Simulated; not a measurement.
# V_La in La2O3 (P-3m1), charge −2

One charge state (−2) of a vacancy in La2O3 (P-3m1), run in a cell of 90 host atoms with 1 La taken out.

Main program and level: unnamed code; plane-wave PAW DFT, PBEsol; relaxation and single points of a defect supercell at fixed charge in a uniform background.

**1. Starting point**

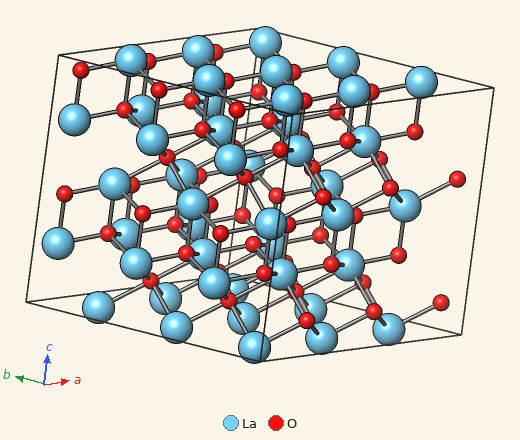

The cell as given, from a free direction (lanthanum blue, oxygen red). Some periodic images of atoms are drawn too.

The cell holds 89 atoms: 35 La and 54 O. Its edges and angles: a = 11.719 Å, b = 11.719 Å, c = 12.082 Å, α = 90.0°, β = 90.0°, γ = 120.0°. It derives from La2O3 (space group P-3m1). Nearest the centre at fractional (0.556, 0.444, 0.377): O73 at 2.35 Å, O34 at 2.35 Å, O43 at 2.35 Å, O42 at 2.42 Å, O79 at 2.70 Å, O89 at 2.70 Å, O49 at 2.70 Å, O47 at 3.62 Å. The cell carries charge −2.

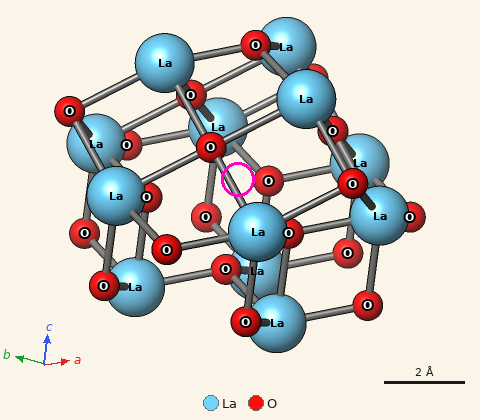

The atoms within 5 Å of the centre. A ring marks the centre wherever it is empty.

Structure file:

```xyz
89
Lattice="11.7186 0.0000 0.0000 -5.8593 10.1486 0.0000 0.0000 0.0000 12.0821" Properties=species:S:1:pos:R:3 pbc="T T T"
La    1.9531    1.1276    4.5587
La    0.0000    2.2552    1.4823
O     1.9531    1.1276    2.1385
O     0.0000    2.2552    3.9025
O     0.0000    0.0000    0.0000
La    1.9531    1.1276   10.5997
La    0.0000    2.2552    7.5234
O     1.9531    1.1276    8.1795
O     0.0000    2.2552    9.9435
O     0.0000    0.0000    6.0410
La    0.0000    4.5105    4.5587
La   -1.9531    5.6381    1.4823
O     0.0000    4.5105    2.1385
O    -1.9531    5.6381    3.9025
O    -1.9531    3.3829    0.0000
La    0.0000    4.5105   10.5997
La   -1.9531    5.6381    7.5234
O     0.0000    4.5105    8.1795
O    -1.9531    5.6381    9.9435
O    -1.9531    3.3829    6.0410
La   -1.9531    7.8934    4.5587
La   -3.9062    9.0210    1.4823
O    -1.9531    7.8934    2.1385
O    -3.9062    9.0210    3.9025
O    -3.9062    6.7657    0.0000
La   -1.9531    7.8934   10.5997
La   -3.9062    9.0210    7.5234
O    -1.9531    7.8934    8.1795
O    -3.9062    9.0210    9.9435
O    -3.9062    6.7657    6.0410
La    5.8593    1.1276    4.5587
La    3.9062    2.2552    1.4823
O     5.8593    1.1276    2.1385
O     3.9062    2.2552    3.9025
O     3.9062    0.0000    0.0000
La    5.8593    1.1276   10.5997
La    3.9062    2.2552    7.5234
O     5.8593    1.1276    8.1795
O     3.9062    2.2552    9.9435
O     3.9062    0.0000    6.0410
La    1.9531    5.6381    1.4823
O     3.9062    4.5105    2.1385
O     1.9531    5.6381    3.9025
O     1.9531    3.3829    0.0000
La    3.9062    4.5105   10.5997
La    1.9531    5.6381    7.5234
O     3.9062    4.5105    8.1795
O     1.9531    5.6381    9.9435
O     1.9531    3.3829    6.0410
La    1.9531    7.8934    4.5587
La    0.0000    9.0210    1.4823
O     1.9531    7.8934    2.1385
O     0.0000    9.0210    3.9025
O     0.0000    6.7657    0.0000
La    1.9531    7.8934   10.5997
La    0.0000    9.0210    7.5234
O     1.9531    7.8934    8.1795
O     0.0000    9.0210    9.9435
O     0.0000    6.7657    6.0410
La    9.7655    1.1276    4.5587
La    7.8124    2.2552    1.4823
O     9.7655    1.1276    2.1385
O     7.8124    2.2552    3.9025
O     7.8124    0.0000    0.0000
La    9.7655    1.1276   10.5997
La    7.8124    2.2552    7.5234
O     9.7655    1.1276    8.1795
O     7.8124    2.2552    9.9435
O     7.8124    0.0000    6.0410
La    7.8124    4.5105    4.5587
La    5.8593    5.6381    1.4823
O     7.8124    4.5105    2.1385
O     5.8593    5.6381    3.9025
O     5.8593    3.3829    0.0000
La    7.8124    4.5105   10.5997
La    5.8593    5.6381    7.5234
O     7.8124    4.5105    8.1795
O     5.8593    5.6381    9.9435
O     5.8593    3.3829    6.0410
La    5.8593    7.8934    4.5587
La    3.9062    9.0210    1.4823
O     5.8593    7.8934    2.1385
O     3.9062    9.0210    3.9025
O     3.9062    6.7657    0.0000
La    5.8593    7.8934   10.5997
La    3.9062    9.0210    7.5234
O     5.8593    7.8934    8.1795
O     3.9062    9.0210    9.9435
O     3.9062    6.7657    6.0410
```

Screening for the image-charge correction: ε∞ = (4.91, 4.91, 4.84), ε0 = (26.30, 26.30, 27.07), computed on the host (DFPT, PBEsol).

The cell's shortest repeat is 11.7 Å.

The run is spin-polarised, with the moment locked to 1 μB.

**2. Relaxation, PBEsol**

Random displacements of about 0.05 Å break the site symmetry at the start, so that the relaxation can reach a distorted minimum if there is one. Forces are taken at one point at (¼, ¼, ¼). The cell holds 2 electrons more than the neutral one, with a uniform background that keeps it neutral on the whole. The electron count is odd, so at least one spin is unpaired; this run locks the moment at 1 μB.

Contents of qm2_M1.relax/input.yaml:

```yaml
crystal:
  lattice:
    - [3.90620401, -3.0e-08, 0.0]
    - [-1.95310198, 3.38287192, 0.0]
    - [0.0, 0.0, 6.04102513]
  atoms:
    - { symbol: La, position: [0.66666667, 0.33333333, 0.75461999] }
    - { symbol: La, position: [0.33333333, 0.66666667, 0.24538001] }
    - { symbol: O, position: [0.66666667, 0.33333333, 0.35399673] }
    - { symbol: O, position: [0.33333333, 0.66666667, 0.64600327] }
    - { symbol: O, position: [0.0, 0.0, 0.0] }
  supercell: [3, 3, 2]
  defects: [{ vacancy: 40 }]
total_charge: -2
basis:
  ecutwfc: 420
  xc_grid: 2
hamiltonian:
  xc: pbesol
  pseudopotentials: { kind: paw, paw: { folder: soft_1 }, xc_functional: pbe }
kpoints:
  mp_grid: { grid: [1, 1, 1], shift: [0.25, 0.25, 0.25] }
magnetization:
  spin_polarized: true
  initial_magnetization: 1
  spin_locking: { lock_magnetization: hard }
scf:
  occupations: { method: fixed }
  max_iter: 80
output:
  forces: true
  charged_corrections: { epsilon: [4.91, 4.91, 4.84], static_epsilon: [26.3, 26.3, 27.07] }
relax:
  f_tol: 0.02
  max_steps: 80
  random_displacement: { amplitude: 0.05, seed: 3940 }
checkpoint:
  write: "../qm2_M1.relax.run"
  compress: false
  write_wavefunctions: true
  write_every: 100000
```

Started as:

```bash
dft run input.yaml --threads 32 --pin off --max-ram 56524MiB --backend cuda --events-out ev --progress --plain --runs-dir out --max-vram 78GiB
```

Log:

```text
Engine: dft, aarch64-unknown-linux-gnu
[...]
Pseudopotential: La, paw, valence charge 11, recommended cutoff 420 eV (normal), soft_1/La.paw
Pseudopotential: O, paw, valence charge 6, recommended cutoff 420 eV (normal), soft_1/O.paw
Functional definition: PBEsol
[...]
Crystal: 89 atoms, lattice volume = 1436.890 Å³
Basis set: ecut = 420 eV, 28079 PW (Γ), exchange–correlation on 160×160×162 points (8 copies of the dense FFT grid, shifted against one another)
Bands: 445, of which v1, the nominal top of the filled ones, is band 356 counted from 1 (355 counted from 0)
[...]
k-points: 1
[...]
SCF iter   2: F=—  HF=-246076.362970 eV  |F-HF|=—  |Δ(HF+E_count)|=    1.69e1  Δρ=1.58e-2 (↑1.54e-2 ↓1.58e-2)  dr2=1.63e1  dr2_m=1.68e-1  M=1.000 μB ∫|m|=1.146 μB  β_m=0.32  ethr=3.10e-3  ⟨swp⟩=4.5  H [...]
[...]
SCF iter  21: F=-246075.456409 eV  HF=-246075.456409 eV  |F-HF|=1.27e-7  |Δ(HF+E_count)|=   3.83e-7  Δρ=2.87e-6 (↑1.65e-6 ↓2.87e-6)  dr2=3.21e-7  dr2_m=1.32e-8  M=1.000 μB ∫|m|=1.178 μB  ethr=1.55e-10 [...]
SCF 1 converged in 21 iterations: F = -246075.456409 eV  dr2 = 3.21e-7
[...]
relax step   1: F+E_penalty+E_count = -246075.45640856 eV  Δ(F+E_penalty+E_count) = +0.000e0 eV  max|allowed force component| = 2.556e0 eV/Å  Δτ_max = 0.0000 Å  (21 SCF iters, dr2 threshold 1.00e-5 eV [...]
[...]
SCF iter   1: F=—  HF=-246079.316644 eV  |F-HF|=—  |Δ(HF+E_count)|=         —  Δρ=1.22e-2 (↑6.20e-3 ↓1.22e-2)  dr2=6.25e0  dr2_m=2.48e-1  M=1.000 μB ∫|m|=1.298 μB  β_m=0.30  ethr=8.74e-4  ⟨swp⟩=1.0  H [...]
[...]
spin=Collinear: Resta preconditioning applied to the charge; magnetization (m = ρ↑ − ρ↓) channel mixes plain (no charge-response kernel on spin).
[...]
SCF 8 converged in 15 iterations: F = -246079.178380 eV  dr2 = 5.27e-9
[...]
SCF converged after 15 iterations
[...]
```

Elapsed: 13 s, on 1 × NVIDIA GB200 with 32 threads of Arm Neoverse V2, shared host; peak memory 2.3 GiB; 46 s of CPU time.

Relaxation path:

| step | energy less that of the first step (eV) | largest force component (eV/Å) |
| --- | --- | --- |
| 1 | 0.0000 | 2.5558 |
| 2 | -2.8073 | 0.9549 |
| 3 | -3.3653 | 0.5824 |
| 4 | -3.6188 | 0.2515 |
| 5 | -3.7037 | 0.1515 |
| 6 | -3.7197 | 0.0373 |
| 7 | -3.7193 | 0.0658 |
| 8 | -3.7220 | 0.0152 |

Relaxation step 7 was tried and not accepted.

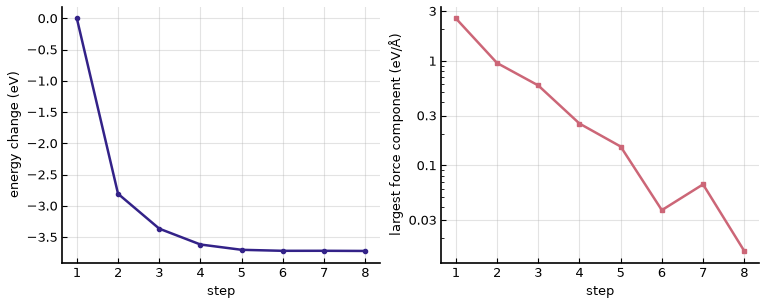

Energy and largest force along the relaxation.

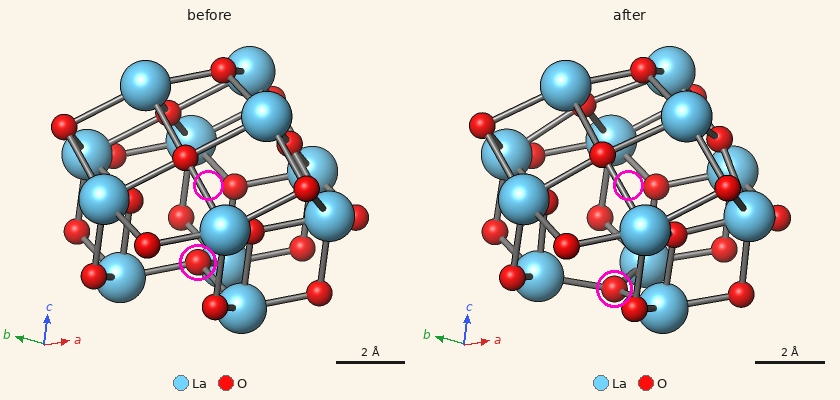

Before and after: the atoms that start within 5 Å of the centre. O42, which moves most, is ringed if it is among them. A ring with no atom in it marks the empty centre.

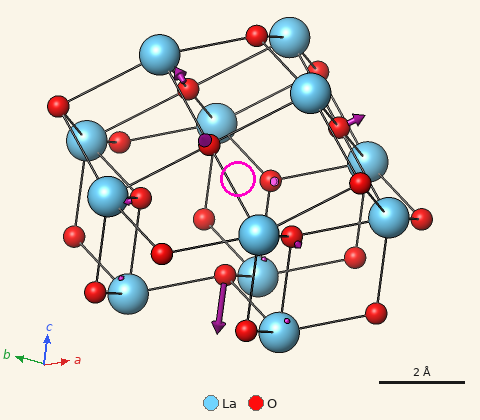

Displacements in the relaxation from the typed sites near the centre, exaggerated, the mean shift taken out; the longest in the cell stands for 0.81 Å. A ring marks the centre wherever it is empty.

The atoms that moved most (Å, from the sites as typed, ahead of the random displacement, the mean shift of all atoms taken out):

| atom | dx | dy | dz | length |
| --- | --- | --- | --- | --- |
| O42 | -0.001 | 0.003 | -0.810 | 0.810 |
| O89 | -0.001 | 0.262 | 0.159 | 0.306 |
| O49 | -0.221 | -0.131 | 0.157 | 0.301 |
| O79 | 0.219 | -0.129 | 0.158 | 0.299 |
| O74 | 0.198 | -0.116 | -0.088 | 0.246 |
| O44 | -0.196 | -0.116 | -0.091 | 0.245 |
| O84 | 0.000 | 0.224 | -0.088 | 0.241 |
| O73 | 0.109 | 0.067 | -0.043 | 0.135 |

The largest force component ends at 0.0152 eV/Å, within the tolerance of 0.02 eV/Å. The energy fell by 3.72 eV, counted from the randomly displaced start.

Neighbours of the ideal centre at the end:

| atom | distance (Å) |
| --- | --- |
| O34 | 2.468 |
| O43 | 2.486 |
| O73 | 2.487 |
| O79 | 2.994 |
| O49 | 2.996 |
| O89 | 3.007 |
| O42 | 3.234 |
| O47 | 3.587 |

**3. Single point on the relaxed structure**

The relaxed structure is kept and the sampling changed to a 2×2×2 shifted mesh. This run also reports how far each state near the gap is spread, and the spin density at the nuclei.

The sampling is now a 2×2×2 shifted mesh.

Contents of qm2_M1.point/input.yaml:

```yaml
crystal:
  checkpoint: "../qm2_M1.relax.run"
  host: checkpoint
total_charge: -2
basis:
  ecutwfc: 420
  xc_grid: 2
hamiltonian:
  xc: pbesol
  pseudopotentials: { kind: paw, paw: { folder: soft_1 }, xc_functional: pbe }
kpoints:
  mp_grid: { grid: [2, 2, 2], shift: [0.5, 0.5, 0.5] }
magnetization:
  spin_polarized: true
  initial_magnetization: 1
  spin_locking: { lock_magnetization: hard }
scf:
  occupations: { method: fermi_dirac, width: 0.01 }
  max_iter: 80
output:
  forces: true
  eigenvalues: true
  charged_corrections:
    epsilon: [4.91, 4.91, 4.84]
    static_epsilon: [26.3, 26.3, 27.07]
    defect_position: [0.555556, 0.444444, 0.37731]
  eigenstates: { localisation: true }
  populations: true
  efg: {}
checkpoint:
  read: "../qm2_M1.relax.run"
  write: "../qm2_M1.point.run"
  compress: false
  write_wavefunctions: false
  write_every: 100000
```

Log:

```text
crystal.checkpoint: the structure is that of <dir>, a `relax` run, at its step 8: its result, under pbesol at a charge of -2 e; 89 atoms read, 0 with a starting moment; crystal.structure_sha256 for th [...]
[...]
La: output.efg is read without spin–orbit coupling, which moves field gradients at and beside such atoms by some per cent and up to a factor of two; PAW files take it under magnetization.noncollinear  [...]
[...]
Crystal: 89 atoms, lattice volume = 1436.890 Å³
Basis set: ecut = 420 eV, 28079 PW (Γ), exchange–correlation on 160×160×162 points (8 copies of the dense FFT grid, shifted against one another)
[...]
SCF iter   1: F=—  HF=-246079.208957 eV  |F-HF|=—  |Δ(HF+E_count)|=         —  Δρ=1.84e-3 (↑5.17e-5 ↓1.84e-3)  dr2=7.52e-2  dr2_m=1.11e-2  M=1.000 μB ∫|m|=1.133 μB  β_m=0.30  ethr=1.05e-5  ⟨swp⟩=12.0  [...]
[...]
spin=Collinear: Kerker preconditioning applied to the charge; magnetization (m = ρ↑ − ρ↓) channel mixes plain (no charge-response kernel on spin).
SCF iter   2: F=—  HF=-246079.208629 eV  |F-HF|=—  |Δ(HF+E_count)|=   3.28e-4  Δρ=1.51e-3 (↑3.62e-4 ↓1.51e-3)  dr2=5.42e-2  dr2_m=5.49e-3  M=1.000 μB ∫|m|=1.131 μB  β_m=0.24  ethr=1.05e-5  ⟨swp⟩=3.8   [...]
[...]
SCF 1 converged in 21 iterations: F = -246079.207378 eV  dr2 = 1.02e-8
[...]
SCF converged after 21 iterations
[...]
--- Löwdin populations: 89 sites ---
[...]
spilling = 0.002194 (of n_electrons = 711.000000)
[...]
```

Wall time 13 s (1 × NVIDIA GB200 with 32 threads); peak memory 4.1 GiB; 2.8 min of CPU time.

Under PBEsol at a 2×2×2 shifted mesh the largest force component on this structure is 0.05 eV/Å.

From eigenstates.tsv, first k-point; energies on the run's zero. The participation number counts the atoms that a state is spread over, of 89; bands count from 0.

| spin | band | energy (eV) | occupation | participation | largest share on | share |
| --- | --- | --- | --- | --- | --- | --- |
| down | 349 | 9.354 | 1.00 | 42.4 | O20 | 0.06 |
| down | 350 | 9.362 | 1.00 | 42.0 | O89 | 0.06 |
| down | 351 | 9.384 | 1.00 | 43.1 | O59 | 0.05 |
| down | 352 | 9.402 | 1.00 | 42.5 | O79 | 0.06 |
| down | 353 | 9.476 | 0.93 | 27.1 | O79 | 0.11 |
| down | 354 | 9.489 | 0.79 | 20.1 | O79 | 0.12 |
| down | 355 | 9.527 | 0.08 | 13.5 | O49 | 0.17 |
| down | 356 | 13.345 | 0.00 | 73.0 | La2 | 0.03 |
| down | 357 | 13.388 | 0.00 | 65.5 | La71 | 0.03 |
| down | 358 | 13.418 | 0.00 | 70.5 | La12 | 0.03 |
| down | 359 | 13.485 | 0.00 | 57.2 | La26 | 0.04 |
| up | 350 | 9.320 | 1.00 | 49.9 | O40 | 0.04 |
| up | 351 | 9.342 | 1.00 | 41.0 | O20 | 0.07 |
| up | 352 | 9.364 | 1.00 | 41.2 | O59 | 0.06 |
| up | 353 | 9.387 | 1.00 | 35.3 | O44 | 0.06 |
| up | 354 | 9.409 | 1.00 | 30.6 | O74 | 0.11 |
| up | 355 | 9.439 | 1.00 | 41.7 | O42 | 0.06 |
| up | 356 | 13.343 | 0.00 | 73.1 | La2 | 0.03 |
| up | 357 | 13.387 | 0.00 | 65.9 | La71 | 0.03 |
| up | 358 | 13.416 | 0.00 | 70.6 | La65 | 0.03 |
| up | 359 | 13.483 | 0.00 | 57.3 | La26 | 0.04 |
| up | 360 | 13.505 | 0.00 | 67.3 | La22 | 0.03 |

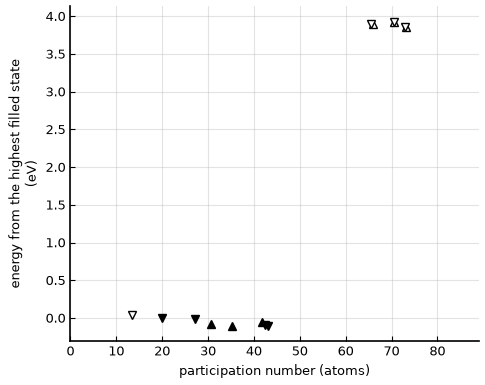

States next to the filling edge at the first k-point: energy against spread. Filled marks are occupied, open marks empty; triangles up and down are the spins.

The largest moments in the atoms' spheres: O89 0.13, O49 0.13, O79 0.12, O67 0.08, O34 0.03, O84 0.03 μB.

Isotropic hyperfine couplings from the contact spin densities (Fermi contact term with core polarisation, no dipolar part), the largest:

| atom | isotope | distance from the centre (Å) | contact spin density (e/Å³) | A (MHz) |
| --- | --- | --- | --- | --- |
| La46 | 139La | 3.68 | -0.0601 | -5.7 |
| La76 | 139La | 3.68 | -0.0583 | -5.5 |
| La37 | 139La | 3.68 | -0.0567 | -5.3 |
| La65 | 139La | 9.06 | -0.0554 | -5.2 |
| La1 | 139La | 3.87 | -0.0488 | -4.6 |
| La80 | 139La | 3.88 | -0.0468 | -4.4 |
| O89 | 17O | 3.01 | 0.0465 | -4.2 |
| O49 | 17O | 3.00 | 0.0465 | -4.2 |
| La31 | 139La | 3.86 | -0.0436 | -4.1 |
| La11 | 139La | 3.88 | -0.0426 | -4.0 |

From the caveats of place-levels on the PBEsol run of this state at a 2×2×2 shifted mesh, each cut to its opening words:

- charge −2 (1 μB): it parts from the run at its places by a charge that spreads by about 4.9 Å along one vector (2.1 Å or more is wide), by its potential at epsilon [4.91, 4.91, [...]
- charge −2 (1 μB): its displacements don't fall off away from the defect: farther atoms stand 0.02 Å off the host's places

**4. What came out**

| Item | Value |
| --- | --- |
| charge | −2 |
| total moment | 1.00 μB, locked in the input |
| energy gained in the first finished relaxation of this state as set up | 3.72 eV, from the randomly displaced start |
| largest displacement from the ideal sites | 0.81 Å |
| atoms nearest to the centre | O 2.47, O 2.49, O 2.49, O 2.99, O 3.00, O 3.01 Å |
| correction by place-levels, image charge and alignment (PBEsol) | 0.99 eV |
| states at the filling edge | filled in part |
| largest moment in an atom's sphere | 0.13 μB on O89; 1 other comes within a tenth of that |

In words: At charge −2 the cell relaxes by 3.72 eV from its start (a figure that depends in part on that start) in its first finished relaxation; after the last one (PBEsol) atoms stand up to 0.81 Å from the ideal sites. place-levels (PBEsol) holds charge −2 at 1 μB, and puts (−1/−2) at 0.18 eV and (−2/−3) at 0.31 eV above the valence top, with a gap of 3.77 eV. The energy fell by 3.722 eV from the randomly displaced start; against the sites as typed, O42 ends farthest off, by 0.81 Å, once the mean shift is taken out. Against a neutral run at the same places, place-levels reads the difference in charge as wide (4.86 Å where it is widest against the cell, wide from 2.09 Å); the carrier so read can be that of either run. Under PBEsol at a 2×2×2 shifted mesh, some levels at the filling edge are filled in part, under a smearing of 0.01 eV. Keep in mind: PBEsol makes the gap too small and tends to spread out bound carriers; spin–orbit coupling, which can matter with heavy atoms, is left out.

[Logs are printed without paths, hosts, clocks, repeated set-up lines and the standing remarks that a program may print on its own settings, such as how far it seeks lower states.]

[Hosts, paths, dates, database ids (printed as entryN), source tags and the programs' standing remarks are cut or masked in the printed files.]

[A defect's name tells the site on which it was built; relaxed atoms can leave that site.]

[For some hosts the program warned that the k-mesh of the response run may be too coarse for force constants and the static dielectric constant; such warnings are not shown here.]
